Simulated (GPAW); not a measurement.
# O K-edge XANES of Hg2MoO4 (C2/c), part 2 of 3

What does one-electron theory with a core hole give for the O K edge of Hg2MoO4 (C2/c)?

GPAW 26.7.0; X-ray absorption from dipole matrix elements to empty bands, plane-wave PAW LDA.

So far. Step 2 (Ground state of the crystal): The mesh shows a gap of 2.06 eV, so the hole is first treated in a charged cell, without the excited electron.

## 4. Spectrum with FCH, O atom 7

The holes are 4.9 Å apart. In GPAW the data set carries the hole's charge, so charge=0 means a charged cell and charge=-1 a neutral one. The excited electron is left out and a uniform background balances the charge. After the field has converged, empty bands are computed with the density fixed and the dipole matrix elements are summed.

The absorber has 1 Mo at 1.74 Å (terminal, site symmetry 1).

The input, xas.py:

```python
import numpy as np
from ase import Atoms
from ase.parallel import parprint, paropen
from gpaw import GPAW, PW, FermiDirac, Mixer, MixerDif, setup_paths
from gpaw.test import gen
setup_paths.insert(0, '.')
gen('O', name='fch1s', xcname='LDA', corehole=(1, 0, 1), write_xml=True)
from gpaw.mpi import world
world.barrier()

atoms = Atoms('Hg4Mo2O8',
    cell=[[-2.08348748, 0, 4.46607837],
     [4.39588908, -5.87292667, 0],
     [4.39588908, 5.87292667, 0]],
    scaled_positions=[[0.51941088, 0.2488722, 0.46673166],
     [0.98058912, 0.53326834, 0.7511278],
     [0.48058912, 0.7511278, 0.53326834],
     [0.01941088, 0.46673166, 0.2488722],
     [0.25, 0.10068584, 0.89931416],
     [0.75, 0.89931416, 0.10068584],
     [0.30234592, 0.0523313, 0.66700393],
     [0.64316242, 0.18285965, 0.08617362],
     [0.14316242, 0.08617362, 0.18285965],
     [0.69765408, 0.9476687, 0.33299607],
     [0.85683758, 0.91382638, 0.81714035],
     [0.35683758, 0.81714035, 0.91382638],
     [0.80234592, 0.66700393, 0.0523313],
     [0.19765408, 0.33299607, 0.9476687]],
    pbc=True)
atoms.calc = calc = GPAW(legacy_gpaw=True, mode=PW(500, force_complex_dtype=True), xc='LDA', setups={6: 'fch1s'},
    kpts={'size': (3, 2, 2), 'gamma': True}, occupations=FermiDirac(0.02),
    charge=0, mixer=Mixer(0.1, 5, 50), maxiter=150,
    convergence={'density': 0.0001, 'eigenstates': 1e-6}, txt='scf.txt')
energy = atoms.get_potential_energy() + calc.get_reference_energy()
ef = calc.get_fermi_level()
out = dict(energy=energy, fermi=ef, forces=atoms.get_forces().tolist())
parprint(f'all-electron energy {energy:.4f} eV, Fermi level {ef:.4f} eV')
ev = np.array([[calc.get_eigenvalues(k, s) for k in range(len(calc.get_ibz_k_points()))] for s in range(calc.get_number_of_spins())])
out['homo'], out['lumo'], out['counts'] = ev[ev < ef].max(), ev[ev > ef].min(), sorted(set((ev < ef).sum((0, 2)).tolist()))
out['filled'] = (ev[:, 0] < ef).sum(1).tolist()

from ase.units import Ha
from gpaw.xas import dipole_matrix_elements
nb = int(calc.get_number_of_electrons() / 2) + 150
top, nb = nb, nb + 8 + nb // 12
nscf = calc.fixed_density(kpts={'size': (4, 3, 3), 'gamma': True}, nbands=nb,
    convergence={'bands': top, 'eigenstates': 5e-3}, maxiter=60, txt='nscf.txt')
cell = atoms.cell.array
ops = [cell.T @ U.T @ np.linalg.inv(cell.T) for U in nscf.wfs.kd.symmetry.op_scc]
filled = [74]  # bands filled in the ground state, by spin
E = np.arange(-6, 34, 0.1)
fwhm = np.interp(E, [4, 25], [0.9, 3.5])
Y, X, zero, highest = 0, 0, 1e9, 1e9
for spin in range(nscf.get_number_of_spins()):
    wfs = nscf.wfs
    mine = wfs.bd.get_slice()  # this rank's bands
    A = dipole_matrix_elements(wfs.setups[6])
    eps = np.zeros((wfs.kd.nibzkpts, nb))
    d = np.zeros((3, A.shape[1], wfs.kd.nibzkpts, nb), complex)
    for kpt in wfs.kpt_u:
        if kpt.s == spin and 6 in kpt.P_ani:
            eps[kpt.k, mine] = kpt.eps_n * Ha
            d[:, :, kpt.k, mine] = (kpt.weight * wfs.nspins / 2) ** 0.5 * np.inner(A, kpt.P_ani[6])
    world.sum(eps)
    world.sum(d)
    T = np.einsum('amkn,bmkn->abkn', d, d.conj()).real
    T = sum(np.einsum('ai,ijkn,bj->abkn', R, T, R) for R in ops) / len(ops)
    empty = np.ones_like(eps, bool) & (np.arange(nb) >= filled[spin])
    zero, highest = min(zero, eps[empty].min()), min(highest, eps[:, top - 1].min())
    lines = [(eps, T, empty)] if spin == 0 else lines + [(eps, T, empty)]
for eps, T, empty in lines:
    f = np.einsum('aakn->akn', T).reshape(3, -1)
    x = eps.ravel() - zero
    w = np.interp(x, E, fwhm) / 2.35482
    g = np.exp(-0.5 * ((E[:, None] - x) / w) ** 2) / (w * (2 * np.pi) ** 0.5)
    Y = Y + (f * empty.ravel()) @ g.T
    X = X + (f * ~empty.ravel()) @ g.T
out.update(E=E.round(2).tolist(), xas=Y.tolist(), xes=X.tolist(), zero=zero, valid=highest - zero, nk=len(eps), nb=nb)
for i in range(0, len(E), 10):
    parprint(f'{E[i]:7.2f}', *(f'{v:10.3e}' for v in Y[:, i]))
import json
with paropen('out.json', 'w') as f:
    json.dump(out, f)
```

On the command line:

```
> OMP_NUM_THREADS=1 mpirun -n 4 gpaw python xas.py
```

Numbers of over 12 decimals in the logs are rounded to 6 here.

Log:

```text
Input parameters:
  convergence: {density: 0.0001,
                eigenstates: 1e-06}
  kpts: {gamma: True,
         size: (3, 2, 2)}
  maxiter: 150
  mixer: {backend: pulay,
          beta: 0.1,
          method: separate,
          nmaxold: 5,
          weight: 50}
  mode: {ecut: 500.0,
         force_complex_dtype: True,
         name: pw}
  occupations: {fixmagmom: False,
                name: fermi-dirac,
                width: 0.02}
  setups: {6: fch1s}

Initialize ...

[... PAW data sets ...]

Reference energy: -2367172.068214  # eV

Spin-paired calculation

[... convergence settings ...]
Symmetries present (total): 1
  [... symmetry matrices ...]

12 k-points: 3 x 2 x 2 Monkhorst-Pack grid + [0.000000,1/4,1/4]
8 k-points in the irreducible part of the Brillouin zone
       k-points in crystal coordinates                weights
   0:     0.00000000    0.00000000    0.00000000          1/12
   1:     0.00000000    0.00000000    0.50000000          1/12
   2:     0.00000000    0.50000000    0.00000000          1/12
   3:     0.00000000    0.50000000    0.50000000          1/12
   4:     0.33333333    0.00000000    0.00000000          2/12
   5:     0.33333333    0.00000000    0.50000000          2/12
   6:     0.33333333    0.50000000    0.00000000          2/12
   7:     0.33333333    0.50000000    0.50000000          2/12

Wave functions: Plane wave expansion
  Cutoff energy: 500.000 eV
  Number of coefficients (min, max): 5822, 5870
  Pulay-stress correction: 0.000000 eV/Ang^3 (de/decut=0.000000)
  Using FFTW library
  Wavefunction extrapolation:
    Improved wavefunction reuse through dual PAW basis

Occupation numbers: Fermi-Dirac:
  width: 0.0200  # eV

Eigensolver
   Davidson(niter=2)

Densities:
  Coarse grid: 27*40*40 grid
  Fine grid: 54*80*80 grid
  Total Charge: 1.000000

Density mixing:
  Method: separate
  Backend: pulay
  Linear mixing parameter: 0.1
  old densities: 5
  Width of damping distribution: 1.1
  Damping of long wavelength oscillations: 50

[... Hamiltonian set-up ...]
Number of atoms: 14
Number of atomic orbitals: 106
Number of bands in calculation: 93
Number of valence electrons: 148
Bands to converge: occupied

... initialized

Initializing position-dependent things.

Density initialized from atomic densities
Creating initial wave functions:
  93 bands from LCAO basis set

                    Hg
                        O
                Hg O   MoO
          O                O
            O Mo  O  Hg
             O
                 Hg

Atomic positions and initial magnetic moments

Positions:
   0 Hg     2.063529    1.279473    2.319730    ( 0.0000,  0.0000,  0.0000)
   1 Hg     3.603018    1.279473    4.379388    ( 0.0000,  0.0000,  0.0000)
   2 Hg     4.644762   -1.279473    2.146349    ( 0.0000,  0.0000,  0.0000)
   3 Hg     3.105273   -1.279473    0.086691    ( 0.0000,  0.0000,  0.0000)
   4 Mo     3.875017    4.690286    1.116520    ( 0.0000,  0.0000,  0.0000)
   5 Mo     2.833273   -4.690286    3.349559    ( 0.0000,  0.0000,  0.0000)
   6 O      2.532184    3.609927    1.350301    ( 0.0000,  0.0000,  0.0000)
[...]
11 O      6.865671    0.567830    1.593665    ( 0.0000,  0.0000,  0.0000)
  12 O      1.490440   -3.609927    3.583340    ( 0.0000,  0.0000,  0.0000)
  13 O      5.217850    3.609927    0.882739    ( 0.0000,  0.0000,  0.0000)

Unit cell:
           periodic     x           y           z      points  spacing
  1. axis:    yes   -2.083487    0.000000    4.466078    27     0.1654
  2. axis:    yes    4.395889   -5.872927    0.000000    40     0.1648
  3. axis:    yes    4.395889    5.872927    0.000000    40     0.1648

  Lengths:   4.928162   7.335878   7.335878
  Angles:  106.370248 104.675134 104.675134

Effective grid spacing dv^(1/3) = 0.1748

iter:   1  -146.271764
iter:   2  -130.491217   -0.72  -1.03
iter:   3  -117.709417   -0.40  -1.16
iter:   4  -117.824564   -1.64  -1.45
iter:   5  -116.361824   -1.51  -1.44
iter:   6  -115.971800   -2.06  -1.62
iter:   7  -115.946275   -2.37  -1.88
iter:   8  -115.917698c  -3.06  -2.35
iter:   9  -115.915996c  -3.75  -2.57
iter:  10  -115.912861c  -3.75  -2.67
iter:  11  -115.912036c  -4.08  -2.97
iter:  12  -115.911856c  -4.66  -3.19
iter:  13  -115.911810c  -5.14  -3.35
iter:  14  -115.911758c  -5.39  -3.45
iter:  15  -115.911703c  -5.79  -3.52
iter:  16  -115.911692c  -6.42c -3.78
iter:  17  -115.911688c  -7.07c -4.00
iter:  18  -115.911679c  -6.66c -4.11c

Converged after 18 iterations.

Dipole moment: (0.025610, 0.472759, -0.207146) |e|*Ang

Energy contributions relative to reference atoms: (reference = -2367172.068214)

Kinetic:        +66.103881
Potential:      -90.121960
External:        +0.000000
XC:             -81.617216
Entropy (-ST):   -0.000000
Local:          -10.276383
SIC:             +0.000000
--------------------------
Free energy:   -115.911679
Extrapolated:  -115.911679

Showing only first 2 kpts
 Kpt  Band  Eigenvalues  Occupancy
  0    72      2.53345    2.00000
  0    73      2.78200    2.00000
  0    74      5.16594    0.00000
  0    75      5.57001    0.00000

  1    72      2.64499    2.00000
  1    73      3.12158    2.00000
  1    74      5.14129    0.00000
[...]
Fermi level: 4.07175

Gap: 1.717 eV
Transition (v -> c):
  (s=0, k=3, n=73, [0.00, 0.50, 0.50]) -> (s=0, k=5, n=74, [0.33, 0.00, 0.50])
Direct/indirect transitions are different
Direct gap: 1.816 eV
Transition at: (s=0, k=5, n=73, [0.33, 0.00, 0.50])

Forces in eV/Ang:
  0 Hg   -0.31546   -0.61203    0.19447
  1 Hg    0.25226   -0.07626   -0.01296
  2 Hg   -0.51316    0.14049    0.11881
  3 Hg    0.14583   -0.08604   -0.01976
  4 Mo    5.08432    3.91508   -0.85599
  5 Mo   -0.14324    1.31525   -0.11494
  6 O    -2.34343   -1.95544    0.26655
[...]
11 O     0.10378   -0.55504   -0.00015
 12 O     0.66859   -0.58940   -0.04157
 13 O    -1.79972    1.16260    0.30464
Scalar-relativistic atomic LDA calculation for O (Oxygen, Z=8)
Core hole in 1s state (1s occupation: 1.0)
300 radial gridpoints.
|------------------------------------------------|
|------------------------------------------------|
[... the atom generator's iteration count ...]

Energy contributions:
-------------------------
Kinetic:      +54.046737
XC:            -5.876031
Potential:   -102.458324
-------------------------
Total:        -54.287618

state      eigenvalue         ekin         rmax
-----------------------------------------------
1s^1.0 :   -21.731873    30.611423        0.127
2s^2.0 :    -1.594915     4.066245        0.801
2p^4.0 :    -1.067100     3.825706        0.682
-----------------------------------------------
(units: Bohr and Hartree)

Generating PAW setup
Kinetic energy of the core from tauc = 30.636371
Cutoffs:
rc(s)=1.300
rc(p)=1.130
rc(d)=1.170
rc(vbar)=1.300
rc(comp)=1.260
rc(nct)=1.300

Kinetic energy of the core states: 30.611423
Charge: 1.0
Core electrons: 1.0
Valence electrons: 6.0
Pseudo-core charge: 0.000198
Shape function alpha=6.299
Pseudo-electron charge 5.280306
state    eigenvalue         norm
--------------------------------
2s(2) :    -1.594915     1.065643
*s    :    -0.594915
2p(4) :    -1.067100     0.787205
*p    :    -0.067100
*d    :     0.000000
--------------------------------

Diagonalizing with gridspacing h=0.050

state   all-electron     PAW
-------------------------------
2s:      -1.594915    -1.596334
2p:      -1.067100    -1.073375
*d:                   -0.060686
*f:                   -0.013559
-------------------------------
all-electron energy -2367287.9799 eV, Fermi level 4.0718 eV
[...]
31.00  5.231e-05  4.854e-05  6.401e-05
  32.00  5.311e-05  4.908e-05  6.563e-05
  33.00  5.168e-05  5.022e-05  6.462e-05
```

Wall time 2.2 min (4 MPI ranks of Intel Xeon Platinum 8488C (Sapphire Rapids), shared host); peak memory 0.58 GiB.

The O K spectrum, O atom 7, full core hole (charged cell) (energy from the lowest empty level; intensity scaled to a mean of 1 over the first 20 eV; polarised curves are means over the symmetry-equivalent atoms):

```csv
E (eV),isotropic,ε ∥ x,ε ∥ y,ε ∥ z
-2.0,0.00,0.00,0.00,0.00
-0.5,0.28,0.13,0.22,0.50
1.0,1.85,0.89,2.08,2.56
2.5,0.78,0.95,0.81,0.58
4.0,2.17,4.11,2.03,0.36
5.5,0.89,1.13,1.06,0.50
7.0,0.83,1.01,0.92,0.56
8.5,0.75,0.80,0.80,0.66
10.0,0.99,0.80,0.67,1.51
11.5,0.81,0.63,0.80,0.99
13.0,0.76,0.60,0.90,0.79
14.5,0.73,0.65,0.89,0.65
16.0,0.69,0.76,0.70,0.60
17.5,0.69,0.79,0.61,0.67
19.0,0.91,1.01,0.82,0.89
20.5,1.08,1.19,1.02,1.02
22.0,1.04,1.04,1.11,0.98
23.5,0.88,0.77,0.99,0.87
25.0,0.75,0.66,0.78,0.82
26.5,0.75,0.70,0.70,0.85
28.0,0.81,0.80,0.73,0.91
29.5,0.88,0.85,0.79,0.99
31.0,0.94,0.90,0.83,1.10
```

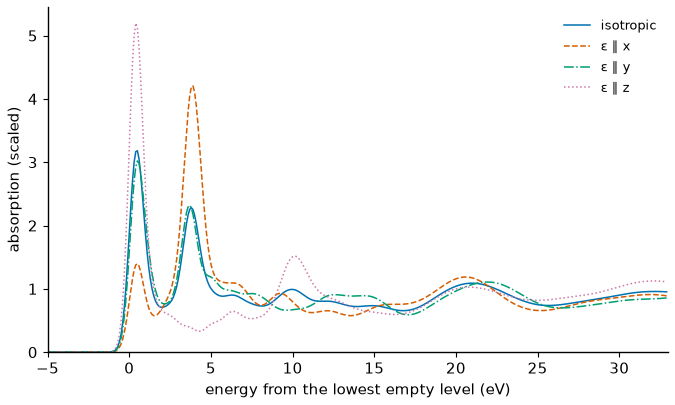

The O K edge, O atom 7, full core hole (charged cell): main maxima at 0.5, 3.8 and 21.0 eV.

Main maxima below 24 eV (height): 0.5 eV (3.18), 3.8 eV (2.28), 10.0 eV (0.99) and 21.0 eV (1.09). A K edge sees empty p states; the first features are O p mixed into the empty d states of the Mo neighbours, and the broad ones above probably into the cations' higher empty bands.

The hole costs E(hole) − E(ground) = 529.03 eV, and the lowest empty level of the hole cell on the spectrum's mesh lies at 4.86 eV, which puts the zero at 533.89 eV. One term is added: -8.83 eV, since the hole is spin-paired here and a spin-polarised one costs that much less in the free atom (computed apart). The photon energy is then 525.06 eV. The functional and the charged cell's background leave an error in such absolute values: in the free atom LDA prices this hole 4.1 eV below PBE (computed apart), and PBE is itself good to a few eV.

## 5. Spectrum with FCH, O atom 8

The holes are 4.9 Å apart. The excited electron is left out and a uniform background balances the charge. After the field has converged, empty bands are computed with the density fixed and the dipole matrix elements are summed.

The absorber has 1 Mo at 1.90 Å, 1 Hg at 2.17 Å and 1 Mo at 2.29 Å (distorted trigonal planar, site symmetry 1).

Edit xas.py of step 4 so:

```diff
@@ -29,3 +29,3 @@
     pbc=True)
-atoms.calc = calc = GPAW(legacy_gpaw=True, mode=PW(500, force_complex_dtype=True), xc='LDA', setups={6: 'fch1s'},
+atoms.calc = calc = GPAW(legacy_gpaw=True, mode=PW(500, force_complex_dtype=True), xc='LDA', setups={7: 'fch1s'},
     kpts={'size': (3, 2, 2), 'gamma': True}, occupations=FermiDirac(0.02),
@@ -56,3 +56,3 @@
     mine = wfs.bd.get_slice()  # this rank's bands
-    A = dipole_matrix_elements(wfs.setups[6])
+    A = dipole_matrix_elements(wfs.setups[7])
     eps = np.zeros((wfs.kd.nibzkpts, nb))
@@ -60,5 +60,5 @@
     for kpt in wfs.kpt_u:
-        if kpt.s == spin and 6 in kpt.P_ani:
+        if kpt.s == spin and 7 in kpt.P_ani:
             eps[kpt.k, mine] = kpt.eps_n * Ha
-            d[:, :, kpt.k, mine] = (kpt.weight * wfs.nspins / 2) ** 0.5 * np.inner(A, kpt.P_ani[6])
+            d[:, :, kpt.k, mine] = (kpt.weight * wfs.nspins / 2) ** 0.5 * np.inner(A, kpt.P_ani[7])
     world.sum(eps)
```

Log:

```text
Input parameters:
  convergence: {density: 0.0001,
                eigenstates: 1e-06}
  kpts: {gamma: True,
         size: (3, 2, 2)}
  maxiter: 150
  mixer: {backend: pulay,
          beta: 0.1,
          method: separate,
          nmaxold: 5,
          weight: 50}
  mode: {ecut: 500.0,
         force_complex_dtype: True,
         name: pw}
  occupations: {fixmagmom: False,
                name: fermi-dirac,
[...]
*p    :    -0.067100
*d    :     0.000000
--------------------------------

Diagonalizing with gridspacing h=0.050

state   all-electron     PAW
-------------------------------
2s:      -1.594915    -1.596334
2p:      -1.067100    -1.073375
*d:                   -0.060686
*f:                   -0.013559
-------------------------------
all-electron energy -2367288.0831 eV, Fermi level 4.4931 eV
[...]
32.00  5.918e-05  6.013e-05  5.980e-05
  33.00  5.697e-05  5.758e-05  6.386e-05
[key lines of the parts left out:]
Converged after 18 iterations.
Dipole moment: (-0.365547, 0.491698, 0.120841) |e|*Ang
Free energy:   -116.014894
Fermi level: 4.49314
```

Run time: 2.3 min. Hardware: 4 MPI ranks; peak memory 0.58 GiB.

The O K spectrum, O atom 8, full core hole (charged cell) (energy from the lowest empty level; intensity scaled to a mean of 1 over the first 20 eV; polarised curves are means over the symmetry-equivalent atoms):

```csv
E (eV),isotropic,ε ∥ x,ε ∥ y,ε ∥ z
-2.0,0.00,0.00,0.00,0.00
-0.5,0.05,0.05,0.03,0.07
1.0,1.81,2.28,0.73,2.40
2.5,0.80,0.70,0.61,1.08
4.0,1.30,0.70,1.77,1.43
5.5,1.30,1.01,1.79,1.11
7.0,0.74,0.54,0.76,0.90
8.5,0.59,0.57,0.71,0.49
10.0,0.81,0.93,0.59,0.90
11.5,1.13,1.14,0.71,1.53
13.0,1.19,0.97,0.99,1.60
14.5,0.95,0.90,0.89,1.05
16.0,0.73,0.85,0.77,0.57
17.5,0.73,0.86,0.77,0.56
19.0,0.85,0.95,0.95,0.65
20.5,0.86,0.96,1.00,0.62
22.0,0.75,0.82,0.87,0.55
23.5,0.65,0.73,0.70,0.52
25.0,0.61,0.68,0.63,0.53
26.5,0.66,0.65,0.72,0.62
28.0,0.77,0.71,0.85,0.73
29.5,0.87,0.85,0.97,0.78
31.0,0.94,0.95,0.99,0.87
```

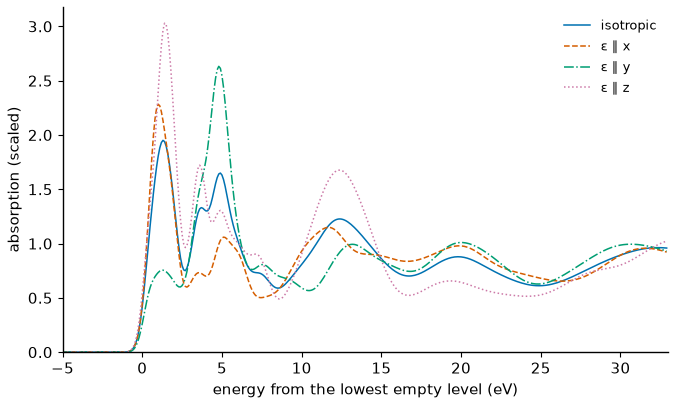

The O K edge, O atom 8, full core hole (charged cell): main maxima at 1.3, 3.7 and 4.9 eV.

Main maxima below 24 eV (height): 1.3 eV (1.95), 3.7 eV (1.33), 4.9 eV (1.65), 12.4 eV (1.23) and 19.8 eV (0.88). 

The hole costs E(hole) − E(ground) = 528.92 eV, and the lowest empty level of the hole cell on the spectrum's mesh lies at 5.01 eV, which puts the zero at 533.93 eV. With the free-atom term of -8.83 eV for this edge, the photon energy is 525.10 eV.

(Part 2 of 3 ends here.)

[Banner, clock and machine lines of the logs are left out without a mark of their own.]

[Logs are printed without paths, hosts, clocks, repeated set-up lines and the standing remarks that a program may print on its own settings, such as how far it seeks lower states.]

[Hosts, paths, dates, database ids (printed as entryN), source tags and the programs' standing remarks are cut or masked in the printed files.]

[Lists of maxima count a maximum above −3 eV only where it reaches 4 % of the highest in the window and stands out from its surroundings by 2 % of it (1.5 % where it reaches 55 %); shoulders and weaker maxima are passed over, and of the rest the first, up to two pre-edge ones and the few strongest are named.]
